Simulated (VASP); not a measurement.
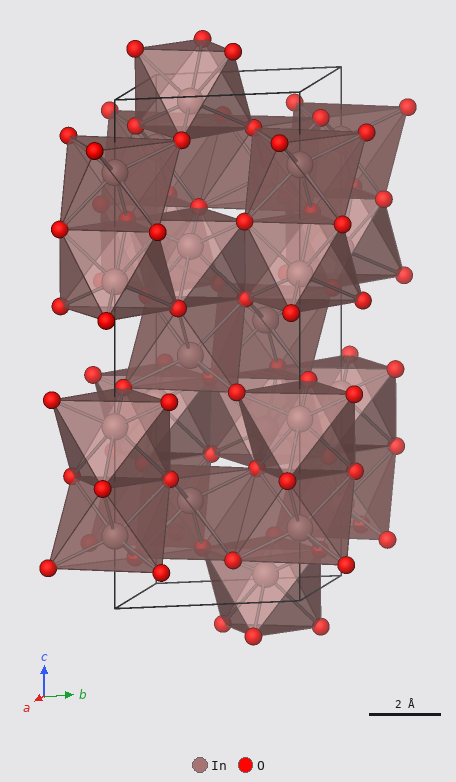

**Figure 1.** The input geometry (polyhedral view of the cell 3 times as large as that of the calculation, set on its symmetry axes, seen slightly off an axis; polyhedra are completed across the faces of the cell).

# In2O3: dielectric calculation (part 1 of 2)

System: In2O3 (R-3c, 10 atoms in the cell).
Method: Kohn-Sham DFT of a periodic cell, PBE, VASP PAW PBE potentials, recommended, no spin polarisation (VASP 6.6.1).

The structure derives from an entry of the Crystallography Open Database. It belongs to a series of runs on one base structure; here: grid = ENCUT=250 k=2x2x2 EDIFF=1e-08 PREC=Accurate LREAL=False SIGMA=0.01.

## INCAR
```
ALGO     = Normal         # electronic algorithm
EDIFF    = 1E-8           # SCF threshold, eV
ENCUT    = 250            # plane-wave cutoff, eV
GGA      = PE             # functional
ISIF     = 2              # what is computed and relaxed
ISMEAR   = 0              # smearing method
LASPH    = True           # aspherical terms in the spheres
LCHARG   = False          # write CHGCAR
LEPSILON = True           # dielectric tensor by DFPT
LREAL    = False          # projectors in reciprocal space
LWAVE    = False          # write WAVECAR
NELM     = 100            # most SCF steps
PREC     = Accurate       # precision mode
SIGMA    = 0.01           # smearing width, eV
```

## KPOINTS
```
k-points
0
Gamma
  2 2 2
```

## POSCAR
```
In2O3
1.0
    2.7435000000      1.5839604635      4.8366666667
   -2.7435000000      1.5839604635      4.8366666667
    0.0000000000     -3.1679209270      4.8366666667
In O
4 6
Direct
    0.8573100000      0.8573100000      0.8573100000
    0.6426900000      0.6426900000      0.6426900000
    0.1426900000      0.1426900000      0.1426900000
    0.3573100000      0.3573100000      0.3573100000
    0.0480000000      0.7500000000      0.4520000000
    0.7500000000      0.4520000000      0.0480000000
    0.4520000000      0.0480000000      0.7500000000
    0.9520000000      0.2500000000      0.5480000000
    0.2500000000      0.5480000000      0.9520000000
    0.5480000000      0.9520000000      0.2500000000
```

Launched with:
```bash
cat potpaw_PBE.64/In_d/POTCAR potpaw_PBE.64/O/POTCAR > POTCAR
mpirun -np 1 vasp_std > vasp.out
```

## OSZICAR
```
N       E                     dE             d eps       ncg     rms          rms(c)
DAV:   1     0.884680655996E+03    0.88468E+03   -0.27971E+04   432   0.143E+03
DAV:   2     0.655835117040E+02   -0.81910E+03   -0.79699E+03   468   0.442E+02
DAV:   3    -0.558682161567E+02   -0.12145E+03   -0.11980E+03   456   0.192E+02
DAV:   4    -0.622793971042E+02   -0.64112E+01   -0.63333E+01   520   0.431E+01
DAV:   5    -0.624889951335E+02   -0.20960E+00   -0.20925E+00   552   0.701E+00    0.196E+01
DAV:   6    -0.569392273286E+02    0.55498E+01   -0.15260E+01   624   0.390E+01    0.138E+01
DAV:   7    -0.566379367145E+02    0.30129E+00   -0.15190E+00   524   0.603E+00    0.470E+00
DAV:   8    -0.565297922906E+02    0.10814E+00   -0.11107E-01   568   0.244E+00    0.217E+00
DAV:   9    -0.565103346634E+02    0.19458E-01   -0.31343E-02   592   0.178E+00    0.421E-01
DAV:  10    -0.565113526285E+02   -0.10180E-02   -0.42873E-03   552   0.492E-01    0.242E-01
[... 152 further cycles ...]
RMM:  10    -0.315569441873E+01    0.32028E-04   -0.14670E-06   714   0.381E-03    0.302E-03
RMM:  11    -0.315565095999E+01    0.43459E-04    0.76700E-07   752   0.144E-03    0.531E-04
RMM:  12    -0.315565147423E+01   -0.51424E-06   -0.27424E-06   764   0.790E-04    0.287E-04
RMM:  13    -0.315564931524E+01    0.21590E-05    0.10986E-06   713   0.437E-04    0.521E-04
RMM:  14    -0.315564635663E+01    0.29586E-05    0.30929E-07   716   0.390E-04    0.117E-03
RMM:  15    -0.315564827073E+01   -0.19141E-05    0.11107E-07   690   0.364E-04    0.136E-04
RMM:  16    -0.315564822322E+01    0.47513E-07   -0.11539E-07   526   0.314E-04    0.738E-05
RMM:  17    -0.315564823445E+01   -0.11232E-07    0.28468E-07   499   0.309E-04    0.790E-05
RMM:  18    -0.315564825233E+01   -0.17881E-07    0.74358E-07   481   0.306E-04    0.253E-05
RMM:  19    -0.315564820121E+01    0.51123E-07   -0.70140E-09   471   0.306E-04    0.873E-06
```

## Parts of OUTCAR
```
EDIFF = 1E-8
   ENCUT = 250
   GGA = PE
   ISIF = 2
   ISMEAR = 0
   LASPH = True
   LEPSILON = True
   LREAL = False
   NELM = 100
   PREC = Accurate

 Found      4 irreducible k-points:

 Following reciprocal coordinates:
            Coordinates               Weight
  0.000000  0.000000  0.000000      1.000000
  0.500000 -0.000000 -0.000000      3.000000
  0.500000  0.500000 -0.000000      3.000000
  0.500000  0.500000  0.500000      1.000000
   k-points           NKPTS =      4   k-points in BZ     NKDIM =      4   number of bands    NBANDS=     52
   number of dos      NEDOS =    301   number of ions     NIONS =     10
   total plane-waves  NPLWV =  27000
   dimension x,y,z NGX =    30 NGY =   30 NGZ =   30
   dimension x,y,z NGXF=    60 NGYF=   60 NGZF=   60
   ions per type =               4   6
   NGX,Y,Z   is equivalent  to a cutoff of   8.63,  8.63,  8.63 a.u.
   NGXF,Y,Z  is equivalent  to a cutoff of  17.25, 17.25, 17.25 a.u.
 SYSTEM =  unknown system
   PREC   = accura    normal or accurate (medium, high low for compatibility)
   ISTART =      0    job   : 0-new  1-cont  2-samecut
   ICHARG =      2    charge: 1-file 2-atom 10-const
   ISPIN  =      1    spin polarized calculation?
   LNONCOLLINEAR =      F non collinear calculations
   LSORBIT =      F    spin-orbit coupling
   LASPH  =      T    aspherical Exc in radial PAW
   ENCUT  =  250.0 eV  18.37 Ry    4.29 a.u.   7.45  7.45  7.45*2*pi/ulx,y,z
   NELM   =    100;   NELMIN=  2; NELMDL= -5     # of ELM steps
   EDIFF  = 0.1E-07   stopping-criterion for ELM
   LREAL  =      F    real-space projection
   EDIFFG = 0.1E-06   stopping-criterion for IOM
   NSW    =      0    number of steps for IOM
   IBRION =     -1    ionic relax: 0-MD 1-quasi-New 2-CG
   NFREE  =      0    steps in history (QN), initial steepest desc. (CG)
   ISIF   =      2    stress and relaxation
   ISYM   =      2    0-nonsym 1-usesym 2-fastsym
   POTIM  = 0.5000    time-step for ionic-motion
   TEBEG  =    0.0;   TEEND  =   0.0 temperature during run
   PSTRESS=    0.0 pullay stress
   NELECT =      88.0000    total number of electrons
   NUPDOWN=      -1.0000    fix difference up-down
   EMIN   =  10.00;   EMAX   =-10.00  energy-range for DOS
   EFERMI =   0.00;   METHOD = LEGACY
   ISMEAR =     0;   SIGMA  =   0.01  broadening in eV -4-tet -1-fermi 0-gaus
   EFERMI_NEDOS =   21; number of points for ismear=-14 and -15
   IALGO  =     38    algorithm
   IMIX   =      4    mixing-type and parameters
     AMIX     =   0.40;   BMIX     =  1.00
     AMIX_MAG =   1.60;   BMIX_MAG =  1.00
  volume/ion in A,a.u.               =      12.61        85.10
  Fermi-wavevector in a.u.,A,eV,Ry     =   1.452068  2.744010 28.687886  2.108500
  Thomas-Fermi vector in A             =   2.569492
   LORBIT       =      0    0 simple, 1 ext, 2 COOP (PROOUT), +10 PAW based schemes
   GGA     = PE    functional components
   LHFCALC =     F    Hartree Fock is set to
   AEXX    =    0.0000 exact exchange contribution
   IVDW    =     0    specifies the selected vdW correction
   LEPSILON=     T    determine dielectric tensor
   LRPA    =     F    only Hartree local field effects (RPA)
 non-spin polarized calculation
 Gauss-broadening in eV      SIGMA  =   0.01
  energy-cutoff  :      250.00
  volume of cell :      126.11
 maximum number of plane-waves:      1141
 NGX is ok and might be reduce to    30
   NGX = 15   NGY = 15   NGZ = 15

--------------------------------------- Ionic step        1  -------------------------------------------

 number of electron      87.9999842 magnetization

 E-fermi :   5.6288     XC(G=0): -11.2244     alpha+bet :-14.2839

 val. band max:        5.5631684014   @ k =   0.5000  -0.0000  -0.0000
 cond. band min:       6.7308463143   @ k =   0.0000   0.0000   0.0000
 fundamental gap:      1.1676779129
 Fermi energy:         5.6287716839

 k-point     1 :       0.0000    0.0000    0.0000
  band No.  band energies     occupation
      1     -12.4240      2.00000
      2     -11.5401      2.00000
      3     -11.5401      2.00000
      4     -11.3639      2.00000
      5     -11.3639      2.00000
      6     -11.2814      2.00000
      7      -6.6433      2.00000
      8      -6.6433      2.00000
      9      -6.4879      2.00000
     10      -6.4879      2.00000
     11      -6.4775      2.00000
     12      -6.3531      2.00000
     13      -6.3172      2.00000
     14      -6.3172      2.00000
     15      -6.2728      2.00000
     16      -6.2728      2.00000
     17      -6.2162      2.00000
     18      -6.2162      2.00000
     19      -6.1399      2.00000
     20      -6.0926      2.00000
     21      -6.0926      2.00000
     22      -6.0919      2.00000
     23      -5.8410      2.00000
     24      -5.8410      2.00000
     25      -5.1793      2.00000
     26      -5.1793      2.00000
     27      -0.0850      2.00000
     28       0.2672      2.00000
     29       1.4980      2.00000
     30       1.4980      2.00000
     31       2.2648      2.00000
     32       2.5056      2.00000
     33       2.8681      2.00000
     34       2.8681      2.00000
     35       3.0499      2.00000
     36       4.7361      2.00000
     37       4.7361      2.00000
     38       5.0825      2.00000
     39       5.1869      2.00000
     40       5.1869      2.00000
     41       5.3253      2.00000
     42       5.3253      2.00000
     43       5.5150      2.00000
     44       5.5150      2.00000
     45       6.7308      0.00000
     46      11.2096      0.00000
     47      12.0037      0.00000
     48      13.1173      0.00000
     49      14.8389      0.00000
     50      14.8389      0.00000
     51      14.9392      0.00000
     52      15.3304      0.00000

 k-point     2 :       0.5000   -0.0000   -0.0000
  band No.  band energies     occupation
      1     -11.8719      2.00000
      2     -11.8719      2.00000
      3     -11.4670      2.00000
      4     -11.4670      2.00000
      5     -11.4247      2.00000
      6     -11.4247      2.00000
      7      -6.5784      2.00000
      8      -6.5784      2.00000
      9      -6.4482      2.00000
     10      -6.4482      2.00000
     11      -6.3982      2.00000
     12      -6.3982      2.00000
     13      -6.3811      2.00000
     14      -6.3811      2.00000
     15      -6.2742      2.00000
     16      -6.2742      2.00000
     17      -6.2196      2.00000
     18      -6.2196      2.00000
     19      -6.0950      2.00000
     20      -6.0950      2.00000
     21      -6.0852      2.00000
     22      -6.0852      2.00000
     23      -5.7319      2.00000
     24      -5.7319      2.00000
     25      -5.5427      2.00000
     26      -5.5427      2.00000
     27       0.4634      2.00000
     28       0.4634      2.00000
     29       1.2256      2.00000
     30       1.2256      2.00000
     31       2.7144      2.00000
     32       2.7144      2.00000
     33       3.2692      2.00000
     34       3.2692      2.00000
     35       4.0603      2.00000
     36       4.0603      2.00000
     37       4.6198      2.00000
     38       4.6198      2.00000
     39       4.6667      2.00000
     40       4.6667      2.00000
     41       4.7936      2.00000
     42       4.7936      2.00000
     43       5.5632      2.00000
     44       5.5632      2.00000
     45      10.5716      0.00000
     46      10.5716      0.00000
     47      11.5940      0.00000
     48      11.5940      0.00000
     49      14.1337      0.00000
     50      14.1337      0.00000
     51      14.9401      0.00000
     52      14.9401      0.00000

 k-point     3 :       0.5000    0.5000   -0.0000
  band No.  band energies     occupation
      1     -11.9980      2.00000
      2     -11.7222      2.00000
      3     -11.5738      2.00000
      4     -11.4582      2.00000
      5     -11.4330      2.00000
      6     -11.2778      2.00000
      7      -6.6056      2.00000
      8      -6.5511      2.00000
      9      -6.5132      2.00000
     10      -6.5015      2.00000
     11      -6.4762      2.00000
     12      -6.4377      2.00000
     13      -6.4161      2.00000
     14      -6.4123      2.00000
     15      -6.3603      2.00000
     16      -6.2105      2.00000
     17      -6.1930      2.00000
     18      -6.1678      2.00000
     19      -6.1646      2.00000
     20      -6.0650      2.00000
     21      -6.0483      2.00000
     22      -6.0128      2.00000
     23      -5.9620      2.00000
     24      -5.9474      2.00000
     25      -5.5670      2.00000
     26      -5.0617      2.00000
     27       0.5504      2.00000
     28       1.0410      2.00000
     29       1.7155      2.00000
     30       1.8086      2.00000
     31       2.2205      2.00000
     32       2.6176      2.00000
     33       2.6264      2.00000
     34       3.2927      2.00000
     35       3.2939      2.00000
     36       3.5443      2.00000
     37       4.4752      2.00000
     38       4.5750      2.00000
     39       4.5833      2.00000
     40       4.7294      2.00000
     41       5.0677      2.00000
     42       5.2796      2.00000
     43       5.5440      2.00000
     44       5.5575      2.00000
     45      10.8396      0.00000
     46      11.1328      0.00000
     47      12.1798      0.00000
```
